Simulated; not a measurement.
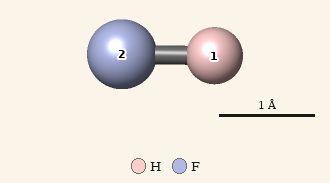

Fig. 1: The input geometry (ball-and-stick view, seen at a tilt; atoms are numbered from 1 in the order of the input).

# HF: geometry relaxation

System: HF.
Method: RKS PBE0-D4/def2-TZVP.

Figures and captions count atoms from 1; the log counts them from 0 in places.

Input
```yaml
crystal:
  periodic: [false, false, false]
  atoms:
    - {symbol: H, position_ang: [1.024755, 0.998097, 0.680569]}
    - {symbol: F, position_ang: [1.873193, 0.767123, 1.104073]}
basis:
  gaussian: {orbitals: def2-TZVP}
hamiltonian: {xc: pbe0, dispersion: d4}
relax: {f_tol: 0.005, max_steps: 200}
```

Run on 8 threads of Intel Xeon @ 2.50GHz, 54 GiB of memory available, shared host.

Command:
```bash
dft run in.yaml --threads 8 --pin off --events-out ev --progress --plain --max-ram 19148MiB
```

Log
```
Functional definition: PBE0
  name "PBE0"
  cite "Adamo & Barone, J. Chem. Phys. 110, 6158 (1999) doi:10.1063/1.478522"
  cite "Perdew, Burke & Ernzerhof, Phys. Rev. Lett. 77, 3865 (1996) doi:10.1103/PhysRevLett.77.3865"
  parent pbe
  parameter a = 0.25
  parameter kappa = 0.804
  parameter beta = 0.06672455060314922
  exchange = (1 - a)*pbe_x(kappa = kappa, mu = beta*pi^2/3) + a*exact_x
  correlation = pbe_c(beta = beta)
200 factors; their error is unknown
mean field evaluation 1: about -2730.3185 eV, gradient 3.1e1 eV
mean field evaluation 2: about -2728.8106 eV, gradient 4.7e1 eV
mean field evaluation 4: about -2731.7059 eV, gradient 1.6e-1 eV
mean field evaluation 8: about -2731.7185 eV, gradient 1.5e-3 eV
mean field -2731.71845649 eV, -100.3888016506 hartree, gradient 7.0e-6 eV, S^2 0.000000; 0 other end points of the search recorded, 0 dependent functions left out
the calculation of the forces begins
reference -2731.71846563 eV, -100.3888019867 hartree; 5, 5 occupied and 32, 32 virtual orbitals, 200 factors
relax step   1: F+E_penalty+E_count = -2731.71998808 eV  Δ(F+E_penalty+E_count) = +0.000e0 eV  max|allowed force component| = 2.420e0 eV/Å  Δτ_max = 0.0000 Å  (21 SCF iters, accepted)
these checks for a lower state are left out or cut short: starts, cluster_reference, orbital_swaps, neighbouring_geometries, increment
200 factors; their error is unknown
mean field evaluation 16: about -2731.7965 eV, gradient 1.8e-1 eV
mean field -2731.79656816 eV, -100.3916722017 hartree, gradient 2.5e-5 eV, S^2 0.000000; 0 other end points of the search recorded, 0 dependent functions left out
the calculation of the forces begins
reference -2731.79657679 eV, -100.3916725189 hartree; 5, 5 occupied and 32, 32 virtual orbitals, 200 factors
relax step   2: F+E_penalty+E_count = -2731.79808578 eV  Δ(F+E_penalty+E_count) = -7.810e-2 eV  max|allowed force component| = 6.645e-1 eV/Å  Δτ_max = 0.0214 Å  (24 SCF iters, accepted)
these checks for a lower state are left out or cut short: starts, cluster_reference, orbital_swaps, neighbouring_geometries, increment
200 factors; their error is unknown
mean field -2731.80157030 eV, -100.3918560268 hartree, gradient 2.5e-5 eV, S^2 0.000000; 0 other end points of the search recorded, 0 dependent functions left out
the calculation of the forces begins
reference -2731.80157870 eV, -100.3918563358 hartree; 5, 5 occupied and 32, 32 virtual orbitals, 200 factors
relax step   3: F+E_penalty+E_count = -2731.80308291 eV  Δ(F+E_penalty+E_count) = -4.997e-3 eV  max|allowed force component| = 1.099e-1 eV/Å  Δτ_max = 0.0076 Å  (25 SCF iters, accepted)
these checks for a lower state are left out or cut short: starts, cluster_reference, orbital_swaps, neighbouring_geometries, increment
200 factors; their error is unknown
mean field evaluation 32: about -2731.8015 eV, gradient 1.9e-1 eV
mean field -2731.80157680 eV, -100.3918562657 hartree, gradient 2.5e-5 eV, S^2 0.000000; 0 other end points of the search recorded, 0 dependent functions left out
the calculation of the forces begins
reference -2731.80158526 eV, -100.3918565769 hartree; 5, 5 occupied and 32, 32 virtual orbitals, 200 factors
relax step   4: F+E_penalty+E_count = -2731.80309075 eV  Δ(F+E_penalty+E_count) = -7.839e-6 eV  max|allowed force component| = 1.055e-1 eV/Å  Δτ_max = 0.0020 Å  (25 SCF iters, accepted)
these checks for a lower state are left out or cut short: starts, cluster_reference, orbital_swaps, neighbouring_geometries, increment
200 factors; their error is unknown
mean field -2731.80169997 eV, -100.3918607920 hartree, gradient 2.5e-5 eV, S^2 0.000000; 0 other end points of the search recorded, 0 dependent functions left out
the calculation of the forces begins
reference -2731.80170840 eV, -100.3918611021 hartree; 5, 5 occupied and 32, 32 virtual orbitals, 200 factors
relax step   5: F+E_penalty+E_count = -2731.80321326 eV  Δ(F+E_penalty+E_count) = -1.225e-4 eV  max|allowed force component| = 2.630e-4 eV/Å  Δτ_max = 0.0010 Å  (25 SCF iters, accepted)
200 factors; their error is unknown
mean field evaluation 64: about -2731.8017 eV, gradient 6.9e-6 eV
```

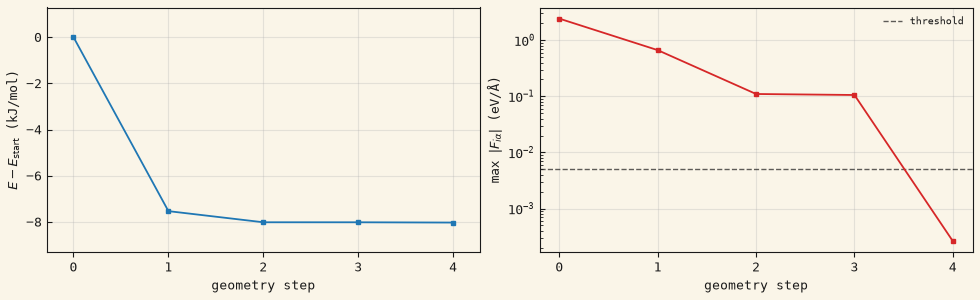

Fig. 2: Progress of the relaxation, step by step (the first geometry is step 0 here and step 1 in the log).

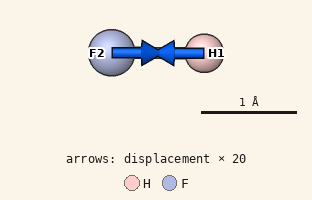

Fig. 3: The starting structure with the displacements as blue arrows, magnified 20 times (ball-and-stick view, seen at a tilt). The two geometries are laid on each other by the best rigid fit. The largest moves after the best rigid fit, 0.028 Å, are those of H1 and F2. By element the largest moves are H 0.028 Å, F 0.028 Å. Among the contacts that change: H1–F2 0.976 → 0.920 Å. The energy falls by 8.03 kJ/mol in 4 geometry steps. Largest force component: 2.4 eV/Å at the start, 0.00026 eV/Å at the end. (Atoms are counted from 1 in the order of the input.)

```
mean field -2731.80169997 eV, -100.3918607920 hartree, gradient 2.5e-5 eV, S^2 0.000000; 1 other end points of the search recorded, 0 dependent functions left out
the calculation of the forces begins
reference -2731.80170840 eV, -100.3918611021 hartree; 5, 5 occupied and 32, 32 virtual orbitals, 200 factors
Total energy: -2731.80322170 eV, -100.3919167147 hartree
Atom 0 at     1.049065     0.991479     0.692704 Å, force     0.000263    -0.000072     0.000131 eV/Å
Atom 1 at     1.848883     0.773741     1.091938 Å, force    -0.000263     0.000072    -0.000131 eV/Å
Dipole moment:    -0.348443     0.094858    -0.173928 e Å
```

Trajectory as extended XYZ (Å, eV, eV/Å), 5 frames, from step=1 to step=5
```
2
Properties=species:S:1:pos:R:3:forces:R:3 step=1 energy=-2731.71999
H     1.0248    0.9981    0.6806    2.4203  -0.6589   1.2081
F     1.8732    0.7671    1.1041   -2.4203   0.6589  -1.2081
2
Properties=species:S:1:pos:R:3:forces:R:3 step=2 energy=-2731.79809
H     1.0433    0.9930    0.6898    0.6645  -0.1809   0.3317
F     1.8546    0.7722    1.0948   -0.6645   0.1809  -0.3317
2
Properties=species:S:1:pos:R:3:forces:R:3 step=3 energy=-2731.80308
H     1.0500    0.9912    0.6932   -0.1099   0.0299  -0.0549
F     1.8480    0.7740    1.0915    0.1099  -0.0299   0.0549
2
Properties=species:S:1:pos:R:3:forces:R:3 step=4 energy=-2731.80309
H     1.0482    0.9917    0.6923    0.1055  -0.0287   0.0527
F     1.8498    0.7735    1.0924   -0.1055   0.0287  -0.0527
2
Properties=species:S:1:pos:R:3:forces:R:3 step=5 energy=-2731.80321
H     1.0491    0.9915    0.6927    0.0003  -0.0001   0.0001
F     1.8489    0.7737    1.0919   -0.0003   0.0001  -0.0001
```

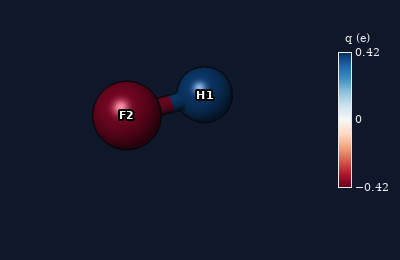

Fig. 4: Mulliken charges, as the colour of each atom (ball-and-stick view, seen at a tilt; atoms are numbered from 1 in the order of the input; Mulliken charges depend strongly on the basis). By element: H +0.40 and F −0.40 e.

Key numbers

```json
{"quantity": "outcome", "value": "converged"}
{"quantity": "total energy", "value": "−2731.8032 eV"}
{"quantity": "mean-field energy", "value": "−2731.8017 eV"}
{"quantity": "dispersion energy", "value": "−0.0015 eV"}
{"quantity": "SCF solution under orbital rotations", "value": "stable"}
{"quantity": "largest force (length of the vector) at the end", "value": "under 0.001 eV/Å"}
{"quantity": "dipole moment", "value": "1.93 D"}
{"quantity": "wall time", "value": "0.55 s (CPU time 2 s)"}
{"quantity": "peak memory", "value": "0.47 GiB"}
```
